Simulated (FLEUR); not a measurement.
# CaMn2As2: cost and accuracy of all numerical settings together

Wanted: the cheapest choice of all numerical settings together that holds the magnetic results of CaMn2As2.

Calculated with FLEUR MaX-R8.1; PBE; all-electron FLAPW, Dirac cores, scalar-relativistic bands.

## 1. Starting point

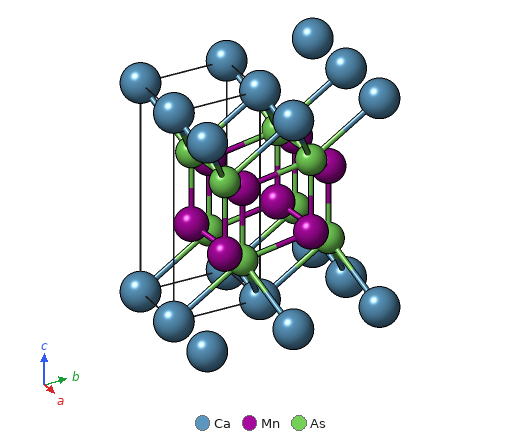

Start, viewed slightly off an axis; calcium blue, manganese purple, arsenic green. 2×2×1 cells are drawn. Bonds to atoms that aren't drawn are left out. Some periodic images of atoms are drawn too.

Structure file:

```xyz
5
Lattice="4.0003 0.0000 0.0000 -2.0002 3.4644 0.0000 0.0000 0.0000 6.9955" Properties=species:S:1:pos:R:3 pbc="T T T"
Ca    0.0000    0.0000    0.0000
Mn    0.0000    2.3096    4.3083
Mn    2.0002    1.1548    2.6872
As    2.0002    1.1548    5.1004
As    0.0000    2.3096    1.8951
```

The cell comes from a database of computed structures and need not be the stable phase.

## 2. Rung 1 (Kmax 2.4 1/bohr, mesh 4×4×2), start ferro ++

Kmax, the angular cutoffs and the mesh rise along the ladder, not all at every rung.

inpgen writes inp.xml from crystal.txt; cutoffs, mixing, functional, smearing and local orbitals are then set in the file. The k list default-1 (kpts.xml, not shown) is a Γ-centred 4×4×2 mesh; where the ranks do not divide the number of points, some are split in two of half the weight.

File inp.xml:

```
<?xml version="1.0" encoding="UTF-8" standalone="no"?>
<fleurInput fleurInputVersion="0.39">
   <comment>
      CaMn2As2
   </comment>
   <calculationSetup>
      <cutoffs Kmax="2.4" Gmax="7.2" GmaxXC="7.2" numbands="0"/>
      <scfLoop itmax="90" minDistance="0.00002" maxIterBroyd="15" imix="Anderson" alpha="0.05" precondParam="0.0" spinf="2.0" sdNocoIR="T"/>
      <coreElectrons ctail="T" frcor="F" kcrel="0" coretail_lmax="0"/>
      <xcFunctional name="pbe" relativisticCorrections="F"/>
      <magnetism jspins="2"/>
      <soc l_soc="F" theta="0.0" phi="0.0" spav="F"/>
      <expertModes spex="0" secvar="F"/>
      <geometryOptimization l_f="F" forcealpha="1.0" forcemix="BFGS" epsdisp="0.00001" epsforce="0.00001"/>
      <ldaU l_linMix="F" mixParam="0.05" spinf="1.0"/>
   </calculationSetup>
   <cell>
      <bzIntegration valenceElectrons="70.0" mode="hist" fermiSmearingEnergy="0.00293995">
         <kPointListSelection listName="default-1"/>
         <xi:include xmlns:xi="http://www.w3.org/2001/XInclude" href="kpts.xml"> </xi:include>
      </bzIntegration>
      <xi:include xmlns:xi="http://www.w3.org/2001/XInclude" href="sym.xml"> </xi:include>
      <bulkLattice scale="1.0">
         <bravaisMatrix>
            <row-1>    7.5595426828929027     0.0000000000566918     0.0000000000000000</row-1>
            <row-2>   -3.7797713414936944     6.5467560043468911     0.0000000000000000</row-2>
            <row-3>    0.0000000000000000     0.0000000000000000    13.2196452450536608</row-3>
         </bravaisMatrix>
      </bulkLattice>
   </cell>
   <atomSpecies>
      <species name="Calcium (Ca)" element="Ca" atomicNumber="20">
         <mtSphere radius="2.8" gridPoints="925" logIncrement="0.013"/>
         <atomicCutoffs lmax="6" lnonsphr="4"/>
         <electronConfig flipSpins="F">
            <coreConfig>(1s1/2) (2s1/2) (2p1/2) (2p3/2)</coreConfig>
            <valenceConfig>(3s1/2) (3p1/2) (3p3/2) (4s1/2)</valenceConfig>
         </electronConfig>
         <energyParameters s="4" p="4" d="3" f="4"/>
         <lo type="SCLO" l="0" n="3" eDeriv="0"/>
         <lo type="SCLO" l="1" n="3" eDeriv="0"/>
      </species>
      <species name="Manganese 3.502" element="Mn" atomicNumber="25">
         <mtSphere radius="2.22" gridPoints="735" logIncrement="0.016"/>
         <atomicCutoffs lmax="6" lnonsphr="4"/>
         <electronConfig flipSpins="F">
            <coreConfig>(1s1/2) (2s1/2) (2p1/2) (2p3/2)</coreConfig>
            <valenceConfig>(3s1/2) (3p1/2) (3p3/2) (4s1/2) (3d3/2) (3d5/2)</valenceConfig>
            <stateOccupation state="(3d3/2)" spinUp="1.251" spinDown="0.749"/>
            <stateOccupation state="(3d5/2)" spinUp="3.0" spinDown="0.0"/>
         </electronConfig>
         <energyParameters s="4" p="4" d="3" f="4"/>
         <lo type="SCLO" l="0" n="3" eDeriv="0"/>
         <lo type="SCLO" l="1" n="3" eDeriv="0"/>
      </species>
      <species name="Arsenic (As)" element="As" atomicNumber="33">
         <mtSphere radius="2.22" gridPoints="735" logIncrement="0.017"/>
         <atomicCutoffs lmax="6" lnonsphr="4"/>
         <electronConfig flipSpins="F">
            <coreConfig>(1s1/2) (2s1/2) (2p1/2) (2p3/2) (3s1/2) (3p1/2) (3p3/2)</coreConfig>
            <valenceConfig>(4s1/2) (3d3/2) (3d5/2) (4p1/2) (4p3/2)</valenceConfig>
            <stateOccupation state="(4p1/2)" spinUp="0.500000" spinDown="0.500000"/>
            <stateOccupation state="(4p3/2)" spinUp="1.000000" spinDown="1.000000"/>
         </electronConfig>
         <energyParameters s="4" p="4" d="3" f="4"/>
      </species>
   </atomSpecies>
   <atomGroups>
      <atomGroup species="Calcium (Ca)">
         <relPos label="                   1">.0000000000 .0000000000 .0000000000</relPos>
         <force calculate="T" relaxXYZ="TTT"/>
      </atomGroup>
      <atomGroup species="Manganese 3.502">
         <relPos label="                   2">1.000/3.000 -1.000/3.000 -.3841310000</relPos>
         <relPos label="                   3">-1.000/3.000 1.000/3.000 .3841310000</relPos>
         <force calculate="T" relaxXYZ="TTT"/>
      </atomGroup>
      <atomGroup species="Arsenic (As)">
         <relPos label="                   4">-1.000/3.000 1.000/3.000 -.2709010000</relPos>
         <relPos label="                   5">1.000/3.000 -1.000/3.000 .2709010000</relPos>
         <force calculate="T" relaxXYZ="TTT"/>
      </atomGroup>
   </atomGroups>
   <output dos="F" band="F" slice="F">
      <bandDOS minEnergy="-.5*Htr" maxEnergy="0.5*Htr" sigma="0.015" storeEVData="T"/>
      <plotting iplot="0" polar="F">
         <plot TwoD="T" vec1="  1.0  0.0  0.0" vec2="  0.0  1.0  0.0" vec3="  0.0  0.0  1.0" zero="  0.0  0.0  0.0" file="plot"/>
      </plotting>
      <moessbauerParams electricFieldGradient="F" isomerShift="F" coreHyperfine="F" valenceHyperfine="F"/>
   </output>
</fleurInput>
```

File crystal.txt:

```
CaMn2As2
&input film=F cartesian=F /
4.00033771269  0.00000000003  0.00000000000
-2.00016885637  3.46439408289  0.00000000000
0.00000000000  0.00000000000  6.99553500000
1.8897261246
1.0 1.0 1.0

5
20 0.00000000000  0.00000000000  0.00000000000
25 0.33333333333  0.66666666667  0.61586900000 : 3.502
25 0.66666666667  0.33333333333  0.38413100000 : 3.502
33 0.66666666667  0.33333333333  0.72909900000
33 0.33333333333  0.66666666667  0.27090100000

&kpt div1=4 div2=4 div3=2 gamma=T /
```

Run with:

```sh
OMP_NUM_THREADS=1 inpgen -f crystal.txt > inpgen.log  # inp.xml is then edited as shown
OMP_NUM_THREADS=1 mpirun -n 4 fleur_MPI > fleur.log
```

What it wrote:

```text
Welcome to FLEUR        (www.flapw.de)
      MaX-Release 8.1          (www.max-centre.eu)

 ========== k-point set info ==========
 Selected k-point list: default-1
 k-point list type: mesh
 4 x 4 x 2
 Number of k points: 8

 ------------Calculation Setup---------------------------
 Number of MPI-tasks      :            4
 Number of PE/node        :            4
 Number of OMP-threads    :            1
 k-points in parallel     :            4
 pe's per k-point         :            1
 No of k-point loops      :            2
 Eigenvalue solver        :       lapack
 Number of basis functions:          190
 Approximate size of matrices (H+S) per k-point:         0.001 GB
 --------------------------------------------------------
 Iteration:     1   Distance:      20.01882400 me/bohr^3
 Iteration:     2   Distance:      16.94982079 me/bohr^3
 Iteration:     3   Distance:       6.76531825 me/bohr^3
 Iteration:     4   Distance:       7.14447919 me/bohr^3
 Iteration:     5   Distance:       4.51022637 me/bohr^3
 Iteration:     6   Distance:       2.36732657 me/bohr^3
 Iteration:     7   Distance:       2.12282855 me/bohr^3
 Iteration:     8   Distance:       1.04319914 me/bohr^3
 Iteration:     9   Distance:       0.95474811 me/bohr^3
 Iteration:    10   Distance:       0.35560360 me/bohr^3
 Iteration:    11   Distance:       0.29042538 me/bohr^3
 Iteration:    12   Distance:       0.07514402 me/bohr^3
 Iteration:    13   Distance:       0.06859578 me/bohr^3
 Iteration:    14   Distance:       0.02796033 me/bohr^3
 Iteration:    15   Distance:       0.01901501 me/bohr^3
 Iteration:    16   Distance:       0.01243246 me/bohr^3
 Iteration:    17   Distance:       0.00712438 me/bohr^3
 Iteration:    18   Distance:       0.00539881 me/bohr^3
 Iteration:    19   Distance:       0.00304772 me/bohr^3
 Iteration:    20   Distance:       0.00334261 me/bohr^3
 Iteration:    21   Distance:       0.00082321 me/bohr^3
 Iteration:    22   Distance:       0.00042397 me/bohr^3
 Iteration:    23   Distance:       0.00020344 me/bohr^3
 Iteration:    24   Distance:       0.00019914 me/bohr^3
 Iteration:    25   Distance:       0.00006299 me/bohr^3
 Iteration:    26   Distance:       0.00000872 me/bohr^3

 ********************************************************************
 Run finished successfully
 Stop message:
   all done
 ********************************************************************

--- out.xml (last complete iteration) ---
<iteration numberForCurrentRun="   26" overallNumber="   26">
         [... left out ...]
         <bandgap value="0.0140051017" units="eV"/>
         <sumValenceSingleParticleEnergies value="-57.3528366567" units="Htr"/>
         <FermiEnergy value="0.2274319282" units="Htr"/>
         <valenceDensity>
            <mtCharges spin="1">
               <mtCharge atomType="1" total="4.3491114" s="1.0650541" p="3.0434985" d="0.2188702" f="0.0143469"/>
               <mtCharge atomType="2" total="8.0232343" s="1.1438803" p="3.1238378" d="3.7435183" f="0.0073535"/>
               <mtCharge atomType="3" total="6.4917990" s="0.6492764" p="0.8612537" d="4.9539882" f="0.0162428"/>
            </mtCharges>
            <mtCharges spin="2">
               <mtCharge atomType="1" total="4.2965708" s="1.0638071" p="3.0415602" d="0.1741206" f="0.0119393"/>
               <mtCharge atomType="2" total="5.2617985" s="1.1097305" p="3.0869291" d="1.0544934" f="0.0072121"/>
               <mtCharge atomType="3" total="6.5489075" s="0.6476310" p="0.9492651" d="4.9443113" f="0.0043432"/>
            </mtCharges>
            <spinDependentCharge spin="1" total="38.2100430" interstitial="4.8308649" mtSpheres="33.3791782"/>
            <spinDependentCharge spin="2" total="31.7899570" interstitial="3.8719742" mtSpheres="27.9179827"/>
            <totalCharge value="70.0000000000"/>
         </valenceDensity>
         [... left out ...]
         <magneticMomentsInMTSpheres units="muBohr">
            <globalMagMoment atomType="1" vec="0.00000   0.00000   0.05254"/>
            <localMagMoment atomType="1" vec="0.00000   0.00000   0.05254"/>
            <globalMagMoment atomType="2" vec="0.00000   0.00000   2.76144"/>
            <localMagMoment atomType="2" vec="0.00000   0.00000   2.76144"/>
            <globalMagMoment atomType="3" vec="0.00000   0.00000  -0.05711"/>
            <localMagMoment atomType="3" vec="0.00000   0.00000  -0.05711"/>
         </magneticMomentsInMTSpheres>
         [... left out ...]
         <totalEnergy value="    -7518.8644375353" units="Htr">
            <sumOfEigenvalues value="    -4363.5367807479">
               <coreElectrons value="-4306.1839440912"/>
               <valenceElectrons value="-57.3528366567"/>
            </sumOfEigenvalues>
            <densityCoulombPotentialIntegral value="-11618.5554860074"/>
            <densityEffectivePotentialIntegral value="-12018.8276688164"/>
            <chargeDenXCDenIntegral value="-308.1292251800"/>
            <FockExchangeEnergyValence value="0.0000000000"/>
            <FockExchangeEnergyCore value="0.0000000000"/>
         [... left out ...]
            <tkbTimesEntropy value="0.0038303438"/>
            <freeEnergy value="-7518.8682678791"/>
            <extrapolationTo0K value="-7518.8663527072"/>
         </totalEnergy>
         <densityConvergence units="me/bohr^3">
            <chargeDensity spin="1" distance="0.0000059174"/>
            <chargeDensity spin="2" distance="0.0000056203"/>
            <overallChargeDensity distance="0.0000075640"/>
            <spinDensity distance="0.0000087173"/>
         </densityConvergence>
      </iteration>
```

Wall time 7.4 s (4 MPI ranks of Intel Xeon 6975P-C (Granite Rapids), shared host); peak memory 0.24 GiB; 29 s of CPU time.

Spin moment in the muffin-tin sphere by atom:

```csv
atom,spin moment in the muffin-tin sphere (μB)
Ca1,0.05
Mn2,2.76
Mn3,2.76
As4,-0.06
As5,-0.06
```

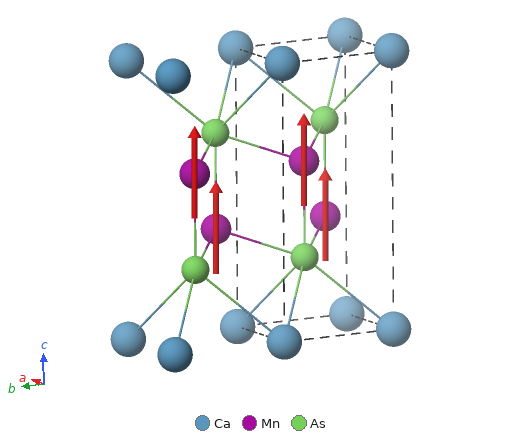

Spin moment in the muffin-tin sphere as arrows, the longest 2.76 μB. Up and down stand for the sign. Arrows give size and sign along the axis of quantisation, drawn up and down the page. Bonds to atoms that aren't drawn are left out. 1×2×1 cells are drawn. Some periodic images of atoms are drawn too.

Numbers from this step:

- free energy: -204598.8286 eV
- program's band gap on this mesh (in a metal only a level spacing): 0.01401 eV
- magnetization: 6.420 μB
- final state: ferromagnetic, with opposed induced moments

After 26 cycles the largest moment stands at 2.76 μB.

## 3. Rung 1 (Kmax 2.4 1/bohr, mesh 4×4×2), start antiferro +-

The second start gives the energy difference between the two end states, the quantity that is followed up the ladder.

Edit inp.xml of step 2 so:

```diff
@@ -55,2 +55,15 @@
       </species>
+      <species name="Manganese -3.502" element="Mn" atomicNumber="25">
+         <mtSphere radius="2.22" gridPoints="735" logIncrement="0.016"/>
+         <atomicCutoffs lmax="6" lnonsphr="4"/>
+         <electronConfig flipSpins="F">
+            <coreConfig>(1s1/2) (2s1/2) (2p1/2) (2p3/2)</coreConfig>
+            <valenceConfig>(3s1/2) (3p1/2) (3p3/2) (4s1/2) (3d3/2) (3d5/2)</valenceConfig>
+            <stateOccupation state="(3d3/2)" spinUp="0.749" spinDown="1.251"/>
+            <stateOccupation state="(3d5/2)" spinUp="0.0" spinDown="3.0"/>
+         </electronConfig>
+         <energyParameters s="4" p="4" d="3" f="4"/>
+         <lo type="SCLO" l="0" n="3" eDeriv="0"/>
+         <lo type="SCLO" l="1" n="3" eDeriv="0"/>
+      </species>
       <species name="Arsenic (As)" element="As" atomicNumber="33">
@@ -74,2 +87,5 @@
          <relPos label="                   2">1.000/3.000 -1.000/3.000 -.3841310000</relPos>
+         <force calculate="T" relaxXYZ="TTT"/>
+      </atomGroup>
+      <atomGroup species="Manganese -3.502">
          <relPos label="                   3">-1.000/3.000 1.000/3.000 .3841310000</relPos>
@@ -79,2 +95,5 @@
          <relPos label="                   4">-1.000/3.000 1.000/3.000 -.2709010000</relPos>
+         <force calculate="T" relaxXYZ="TTT"/>
+      </atomGroup>
+      <atomGroup species="Arsenic (As)">
          <relPos label="                   5">1.000/3.000 -1.000/3.000 .2709010000</relPos>
```

Edit crystal.txt of step 2 so:

```diff
@@ -11,3 +11,3 @@
 25 0.33333333333  0.66666666667  0.61586900000 : 3.502
-25 0.66666666667  0.33333333333  0.38413100000 : 3.502
+25 0.66666666667  0.33333333333  0.38413100000 : -3.502
 33 0.66666666667  0.33333333333  0.72909900000
```

What it wrote:

```text
[banner, memory and clock lines left out]
Welcome to FLEUR        (www.flapw.de)
      MaX-Release 8.1          (www.max-centre.eu)

 ========== k-point set info ==========
 Selected k-point list: default-1
 k-point list type: mesh
 4 x 4 x 2
 Number of k points: 8

 [... set-up left out ...]
 Iteration:     1   Distance:      20.38991182 me/bohr^3
 Iteration:     2   Distance:      17.08801562 me/bohr^3
 Iteration:     3   Distance:       6.82590784 me/bohr^3
 Iteration:     4   Distance:       6.57269187 me/bohr^3
 Iteration:     5   Distance:       4.42834885 me/bohr^3
 Iteration:     6   Distance:       1.36011664 me/bohr^3
 Iteration:     7   Distance:       1.16890193 me/bohr^3
 Iteration:     8   Distance:       0.39473713 me/bohr^3
[... lines left out ...]
 Iteration:    19   Distance:       0.00048649 me/bohr^3
 Iteration:    20   Distance:       0.00011210 me/bohr^3
 Iteration:    21   Distance:       0.00010302 me/bohr^3
 Iteration:    22   Distance:       0.00004483 me/bohr^3
 Iteration:    23   Distance:       0.00003438 me/bohr^3
 Iteration:    24   Distance:       0.00001411 me/bohr^3

 ********************************************************************
 Run finished successfully
 Stop message:
   all done
 ********************************************************************

--- out.xml (last complete iteration) ---
<iteration numberForCurrentRun="   24" overallNumber="   24">
         [... left out ...]
         <bandgap value="0.0413880155" units="eV"/>
         <sumValenceSingleParticleEnergies value="-57.3538160431" units="Htr"/>
         <FermiEnergy value="0.2280857256" units="Htr"/>
         [... left out ...]
         <magneticMomentsInMTSpheres units="muBohr">
            <globalMagMoment atomType="1" vec="0.00000   0.00000   0.00000"/>
            <globalMagMoment atomType="2" vec="0.00000   0.00000   3.03860"/>
            <globalMagMoment atomType="3" vec="0.00000   0.00000  -3.03860"/>
            <globalMagMoment atomType="4" vec="0.00000   0.00000  -0.01778"/>
            <globalMagMoment atomType="5" vec="0.00000   0.00000   0.01778"/>
         </magneticMomentsInMTSpheres>
         [... left out ...]
         <totalEnergy value="    -7518.8858291040" units="Htr">
            <sumOfEigenvalues value="    -4363.3924870387">
               <coreElectrons value="-4306.0386709957"/>
               <valenceElectrons value="-57.3538160431"/>
            </sumOfEigenvalues>
         [... left out ...]
            <freeEnergy value="-7518.8875457572"/>
            <extrapolationTo0K value="-7518.8866874306"/>
         </totalEnergy>
         <densityConvergence units="me/bohr^3">
            <chargeDensity spin="1" distance="0.0000090559"/>
            <chargeDensity spin="2" distance="0.0000090688"/>
            <overallChargeDensity distance="0.0000113783"/>
            <spinDensity distance="0.0000141082"/>
         </densityConvergence>
      </iteration>
```

Run time: 9.9 s. Hardware: 4 MPI ranks; peak memory 0.27 GiB; 39 s of CPU time.

Spin moment in the muffin-tin sphere by atom:

| atom | spin moment in the muffin-tin sphere (μB) |
| --- | --- |
| Ca1 | 0.00 |
| Mn2 | 3.04 |
| Mn3 | -3.04 |
| As4 | -0.02 |
| As5 | 0.02 |

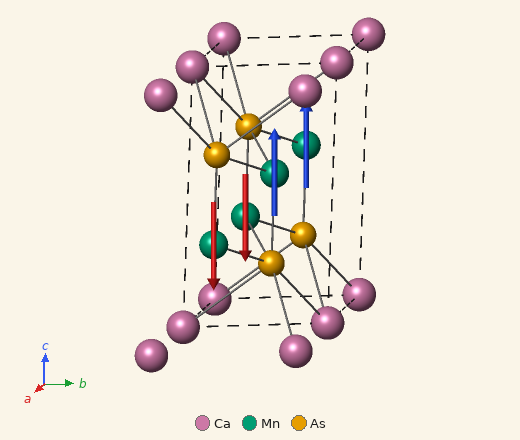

Spin moment in the muffin-tin sphere as arrows, the longest 3.04 μB. Up and down stand for the sign. Arrows give size and sign along the axis of quantisation, drawn up and down the page. The two directions have two colours. Bonds to atoms that aren't drawn are left out. 2×1×1 cells are drawn. Some periodic images of atoms are drawn too.

Read from the output:

```
free energy                                                       : -204599.3531 eV
program's band gap on this mesh (in a metal only a level spacing) : 0.04139 eV
magnetization                                                     : 0 μB
final state                                                       : antiferromagnetic
```

This start lies -262.3 meV a seeded atom from the first; its largest moment is 3.04 μB.

(Part 1 of 3 ends here.)

[Logs and program files are shortened in this print: banners, set-up blocks, solver, clock and traceback lines can be left out without a mark of their own.]

[Logs are printed without paths, hosts, clocks, repeated set-up lines and the standing remarks that a program may print on its own settings, such as how far it seeks lower states.]

[Hosts, paths, dates, database ids (printed as entryN), source tags and the programs' standing remarks are cut or masked in the printed files.]

[Where a cell is said to come from a database of computed structures, the database is the Materials Project.]
